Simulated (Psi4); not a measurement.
# CH2F2 (difluoromethane), step by step

Wanted: a geometry optimisation (PBE/def2-TZVP), then vibrational wavenumbers, then the excited states (TDA-PBE/def2-TZVP) of CH2F2 (difluoromethane). 

The results are computed with Psi4 1.11.

**Experimental background.**

From NIST CCCBDB, for the gas: dipole moment 1.97 D.

How close the calculation comes is told below.

**1. The structure to begin with**

CH2F2: 5 atoms, total charge 0, spin state singlet. SMILES: `FCF`. The coordinates come from a PBE0-D4/def2-TZVP relaxation. The run starts from this shape.

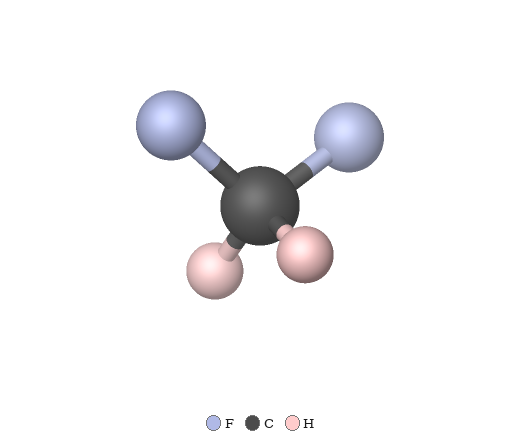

The structure, seen from a chosen angle (fluorine light blue, carbon dark grey, hydrogen pink).

**2. A structure relaxation at PBE/def2-TZVP (density fitting) (run 1)**

The input, ch2f2.py:

```python
import psi4

psi4.set_memory(1600000000)
psi4.set_num_threads(1)
psi4.set_output_file('psi4.out', False)

geom = psi4.geometry("""
F
C 1 1.351443
F 2 1.351453 1 108.62521
H 2 1.093418 1 108.77661 3 118.2484
H 2 1.093533 4 113.03468 3 120.9194
symmetry c1
""")

psi4.set_options(dict(geom_maxiter=60))

result, w = psi4.optimize("pbe/def2-TZVP", molecule=geom, return_wfn=True)
print('E =', round(result, 9))
geom.save_xyz_file('final.xyz', False)
```

On the command line:

```
$ python ch2f2.py
```

psi4.out:

```text
[...]
  Running in c1 symmetry.
[...]
  Nuclear repulsion =   77.468209563384647
[...]
  Multiplicity = 1
[...]
  Nalpha       = 13
  Nbeta        = 13
[...]
    Number of basis functions: 105
[...]
   @DF-RKS iter   1:  -238.75477115813132   -2.10982e-01   4.61840e-03 DIIS/ADIIS
[...]
   @DF-RKS iter   6:  -238.85180100795719   -1.33582e-12   3.83458e-09 DIIS
[...]
  @DF-RKS Final Energy:  -238.85180100795719
   => Energetics <=
    Nuclear Repulsion Energy =             76.4577088459948442
    One-Electron Energy =                -482.8788141080119658
    Two-Electron Energy =                 194.3969427022175580
    DFT Exchange-Correlation Energy =     -26.8276384481576109
    Empirical Dispersion Energy =           0.0000000000000000
    VV10 Nonlocal Energy =                  0.0000000000000000
    Total Energy =                       -238.8518010079571923
[...]
 Multipole Moments:
 ------------------------------------------------------------------------------------
     Multipole            Electronic (a.u.)      Nuclear  (a.u.)        Total (a.u.)
 ------------------------------------------------------------------------------------
 L = 1.  Multiply by 2.5417464519 to convert [e a0] to [Debye]
 Dipole X            :         -0.0000014            0.0000013           -0.0000001
 Dipole Y            :         -1.5653733            2.1389935            0.5736202
 Dipole Z            :         -1.1215474            1.5325263            0.4109790
 Magnitude           :                                                    0.7056513
[...]
  -Total Gradient:
     Atom            X                  Y                   Z
    ------   -----------------  -----------------  -----------------
       1        0.000000105240    -0.000063948886    -0.000059571569
       2       -0.000000255359    -0.000062513866    -0.000045816399
       3        0.000000103712    -0.000077584358    -0.000041076620
       4       -0.000040434188    -0.000060526735    -0.000043228486
       5        0.000040479714    -0.000060404458    -0.000043138595
[...]
    Final optimized geometry and variables:
    Molecular point group: c1
    Full point group: C1
    Geometry (in Angstrom), charge = 0, multiplicity = 1:
    F
    C             1    1.370332
    F             2    1.370333      1  108.759081
    H             2    1.101572      1  108.617635      3  118.046736
    H             2    1.101572      4  113.519462      3  120.931645
[...]
```

Standard output:

```text
Optimizer: Optimization complete!
E = -238.851801008
```

It took 16 s on 1 thread of Intel Xeon 6975P-C (Granite Rapids), shared host; peak memory 0.56 GiB.

The path in brief:

```csv
step,energy from the first frame kept (eV),largest force (eV/Å)
0,0.0000,0.7971
1,-0.0170,0.2612
2,-0.0177,0.0990
3,-0.0178,0.0206
4,-0.0178,0.0045
```

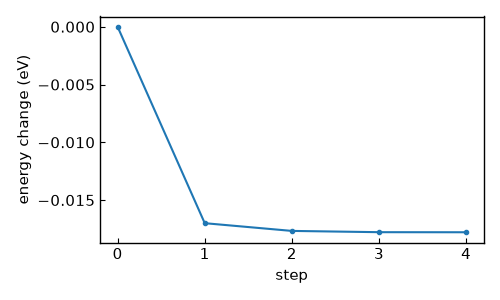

Energy along the run.

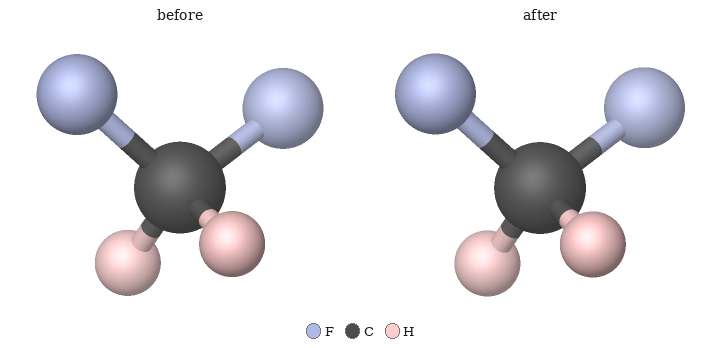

Before and after, at one scale.

After the run. Bond lengths: F1–C2 1.370 Å, C2–F3 1.370 Å, C2–H4 1.102 Å, C2–H5 1.102 Å. Angles: F1–C2–F3 108.8°, F1–C2–H4 108.6°, F1–C2–H5 108.6°, F3–C2–H4 108.6°, F3–C2–H5 108.6°, H4–C2–H5 113.5°.

**3. Vibrational wavenumbers at PBE/def2-TZVP (density fitting) (run 2)**

The input, job.dat:

```
memory 1600 mb

molecule {
  F     -2.05804214     0.36663710     1.32684096
  C      0.01790138    -0.03211212    -0.16889805
  F      2.09156777    -0.34383567     1.35048900
  H     -0.27520837    -1.78039413    -1.26020166
  H      0.31274400     1.65032617    -1.35878111
  units au
  symmetry c1
}

set t 600.0
set rotational_symmetry_number 2

E, wfn = frequency('pbe/def2-TZVP', return_wfn=True)
```

On the command line:

```
$ psi4 -n 1 job.dat job.out
```

job.out:

```text
[...]
  Running in c1 symmetry.
[...]
  Nuclear repulsion =   76.457696575707175
[...]
  Multiplicity = 1
[...]
  Nalpha       = 13
  Nbeta        = 13
[...]
    Number of basis functions: 105
[...]
   @DF-RKS iter   1:  -238.75942331819462   -2.60044e-01   4.51138e-03 ADIIS/DIIS
[...]
   @DF-RKS iter   9:  -238.85179952536976   -3.00986e-11   9.19032e-09 DIIS
[...]
    Orbital Energies [Eh]
    ---------------------
    Doubly Occupied:
       1A    -24.268065     2A    -24.268055     3A    -10.039500
       4A     -1.149485     5A     -1.097070     6A     -0.642059
       7A     -0.489844     8A     -0.489047     9A     -0.487913
      10A     -0.363662    11A     -0.361281    12A     -0.348012
      13A     -0.297655
[...]
  @DF-RKS Final Energy:  -238.85179952536976
   => Energetics <=
    Nuclear Repulsion Energy =             76.4573362600754649
    One-Electron Energy =                -482.8780996672230685
    Two-Electron Energy =                 194.3965705251327449
    DFT Exchange-Correlation Energy =     -26.8276066433549047
    Empirical Dispersion Energy =           0.0000000000000000
    VV10 Nonlocal Energy =                  0.0000000000000000
    Total Energy =                       -238.8517995253697563
[...]
  -Total Gradient:
     Atom            X                  Y                   Z
    ------   -----------------  -----------------  -----------------
       1       -0.000033610110    -0.000124341987     0.000090345783
       2       -0.000113245801    -0.000649976594     0.000116571186
       3       -0.000009983392    -0.000130085440     0.000091058537
       4        0.000082197583     0.000488838122     0.000472135722
       5        0.000075368470     0.000433063287    -0.000370699660
[...]
  ==> Harmonic Vibrational Analysis <==
[...]
  Freq [cm^-1]                 509.5463           1040.1413           1077.1326
[...]
  IR activ [km/mol]             3.4818             248.4321            93.0110
[...]
  Freq [cm^-1]                1141.5015           1218.7853           1402.1262
[...]
  IR activ [km/mol]            14.7350              0.0000             14.7047
[...]
  Freq [cm^-1]                1472.0997           2963.3736           3033.1277
[...]
  IR activ [km/mol]             0.4478             45.9809             43.2011
[...]
  Total E_0, Enthalpy at 0 [K]                                                         -238.82023054 [Eh]
[...]
  Total H, Enthalpy at  600.00 [K]                                                     -238.80970434 [Eh]
[...]
  Total G, Gibbs energy at  600.00 [K]                                                 -238.87490212 [Eh]
[...]
```

The script printed:

```text
Warning: used thermodynamics relations inappropriate for low-frequency modes: ['509.5463']
```

It took 81 s on 1 thread of Intel Xeon 6975P-C (Granite Rapids), shared host; peak memory 0.55 GiB.

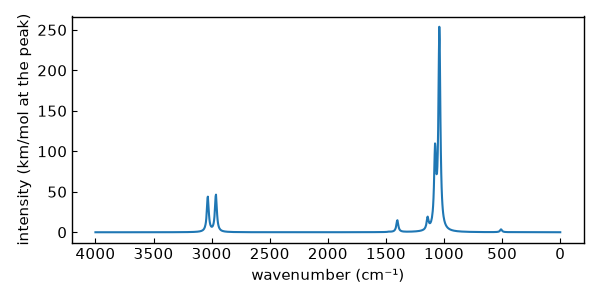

Harmonic infrared spectrum, unscaled, lines broadened by 10 cm⁻¹.

**4. The vertical excitations at TDA-PBE/def2-TZVP (density fitting, save jk yes) (run 3)**

The input, run.py:

```python
import psi4

psi4.set_memory(1600000000)
psi4.set_num_threads(1)
psi4.core.set_output_file('output.dat', False)

m = psi4.geometry("""
0 1
F     -1.089069     0.194016     0.702134
C      0.009473    -0.016993    -0.089377
F      1.106810    -0.181950     0.714648
H     -0.145634    -0.942144    -0.666870
H      0.165497     0.873315    -0.719036
""")

options = {'basis': 'def2-TZVP', 'save_jk': True}
psi4.set_options(options)

from psi4.driver.procrouting.response.scf_response import tdscf_excitations
energy_value, wavefunction = psi4.energy("PBE", molecule=m, return_wfn=True)
states = tdscf_excitations(wavefunction, states=6, tda=True)
for k, s in enumerate(states, 1):
    print(f"root {k}: {s['EXCITATION ENERGY'] * 27.211386:.4f} eV  f = {s['OSCILLATOR STRENGTH (LEN)']:.4f}  {s['SYMMETRY']}")
print(f'total energy {energy_value:.8f} hartree = {energy_value * 27.211386:.5f} eV')
```

On the command line:

```
$ python run.py
```

output.dat:

```text
[...]
  Running in c1 symmetry.
[...]
  Nuclear repulsion =   76.457696489488939
[...]
  Multiplicity = 1
[...]
  Nalpha       = 13
  Nbeta        = 13
[...]
    Number of basis functions: 105
[...]
   @DF-RKS iter   1:  -238.75942331869783   -2.60044e-01   4.51138e-03 ADIIS/DIIS
[...]
   @DF-RKS iter   7:  -238.85180100645167   -1.03443e-07   6.70930e-07 DIIS
[...]
    Orbital Energies [Eh]
    ---------------------
    Doubly Occupied:
       1A    -24.268065     2A    -24.268055     3A    -10.039491
       4A     -1.149485     5A     -1.097070     6A     -0.642067
       7A     -0.489844     8A     -0.489044     9A     -0.487923
      10A     -0.363662    11A     -0.361284    12A     -0.348012
      13A     -0.297657
[...]
  @DF-RKS Final Energy:  -238.85180100645167
   => Energetics <=
    Nuclear Repulsion Energy =             76.4576964894889386
    One-Electron Energy =                -482.8785589727251590
    Two-Electron Energy =                 194.3966773758651811
    DFT Exchange-Correlation Energy =     -26.8276158990806515
    Empirical Dispersion Energy =           0.0000000000000000
    VV10 Nonlocal Energy =                  0.0000000000000000
    Total Energy =                       -238.8518010064516659
[...]
 Multipole Moments:
 ------------------------------------------------------------------------------------
     Multipole            Electronic (a.u.)      Nuclear  (a.u.)        Total (a.u.)
 ------------------------------------------------------------------------------------
 L = 1.  Multiply by 2.5417464519 to convert [e a0] to [Debye]
 Dipole X            :         -0.0014613            0.0019914            0.0005302
 Dipole Y            :          0.0555589           -0.0759176           -0.0203587
 Dipole Z            :          1.9248737           -2.6302399           -0.7053662
 Magnitude           :                                                    0.7056601
[...]
**********                               WARNING                                **********
**********       The names of excited state variables changed between 1.5       **********
[...]
                                    Excitation Energy         Total Energy        Oscillator Strength             Rotatory Strength
[...]
Excited State    1 (1 A):   0.33541 au   135.84 nm f = 0.0824
[...]
Excited State    3 (1 A):   0.37214 au   122.44 nm f = 0.0139
[...]
Excited State    4 (1 A):   0.38159 au   119.40 nm f = 0.0098
[...]
Excited State    5 (1 A):   0.38563 au   118.15 nm f = 0.0433
[...]
Excited State    6 (1 A):   0.39611 au   115.03 nm f = 0.0000
[...]
```

The script printed:

```text
root 1: 9.1269 eV  f = 0.0824  A
root 2: 9.4514 eV  f = 0.0000  A
root 3: 10.1265 eV  f = 0.0139  A
root 4: 10.3837 eV  f = 0.0098  A
root 5: 10.4934 eV  f = 0.0433  A
root 6: 10.7788 eV  f = 0.0000  A
total energy -238.85180101 hartree = -6499.48855 eV
```

Wall time 9.3 s (1 thread of Intel Xeon 6975P-C (Granite Rapids), shared host); peak memory 0.52 GiB.

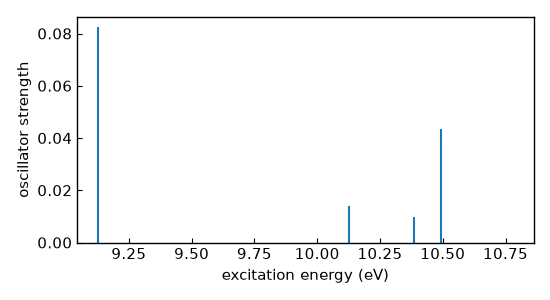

Vertical excitations as sticks.

The roots found:

```csv
excited state,energy (eV),strength,label
1,9.127,0.0824,A 1
2,9.451,0.0000,A 1
3,10.127,0.0139,A 1
4,10.384,0.0098,A 1
5,10.493,0.0433,A 1
6,10.779,0.0000,A 1
```

**5. Results**

| quantity | value |
| --- | --- |
| run 1, PBE/def2-TZVP: total energy at the end | -238.85180 Eh |
| run 1, PBE/def2-TZVP: dipole moment | 1.79 D |
| run 1, PBE/def2-TZVP: HOMO energy | -8.10 eV |
| run 1, PBE/def2-TZVP: LUMO energy | 0.87 eV |
| run 1, PBE/def2-TZVP: HOMO–LUMO gap | 8.97 eV |
| run 2, PBE/def2-TZVP: lowest harmonic wavenumber | 510 cm⁻¹ |
| run 2, PBE/def2-TZVP: highest harmonic wavenumber | 3033 cm⁻¹ |
| run 2, PBE/def2-TZVP: zero-point energy | 82.9 kJ/mol |
| run 2, PBE/def2-TZVP: ideal-gas entropy at 600 K (symmetry number 2 as used) | 68.2 cal/(mol K) |
| run 3, TDA-PBE/def2-TZVP: ground-state or mean-field energy | -238.85180 Eh |
| run 3, TDA-PBE/def2-TZVP: dipole moment (PBE Kohn–Sham density) | 1.79 D |
| run 3, TDA-PBE/def2-TZVP: HOMO energy (PBE Kohn–Sham orbitals) | -8.10 eV |
| run 3, TDA-PBE/def2-TZVP: LUMO energy (PBE Kohn–Sham orbitals) | 0.87 eV |
| run 3, TDA-PBE/def2-TZVP: HOMO–LUMO gap (PBE Kohn–Sham orbitals) | 8.97 eV |
| run 3, TDA-PBE/def2-TZVP: lowest excitation energy | 9.13 eV |

The optimisation (run 1, PBE/def2-TZVP) took 5 steps and changed the energy by -0.018 eV. All 9 modes (run 2, PBE/def2-TZVP) are real, so the shape is a minimum at this level. At PBE/def2-TZVP: The measured dipole moment is 1.97 D (NIST CCCBDB); the computed value is 0.18 D (9 %) too low. The brightest of the 6 transitions from the ground state lies at 9.13 eV (136 nm, f = 0.082). The basis has no diffuse functions, so Rydberg states are missing or pushed up, and the true lowest state may lie lower. Roots above 8.1 eV lie over the negative of the HOMO energy, where those of Rydberg kind are poorly described; valence roots are less touched.
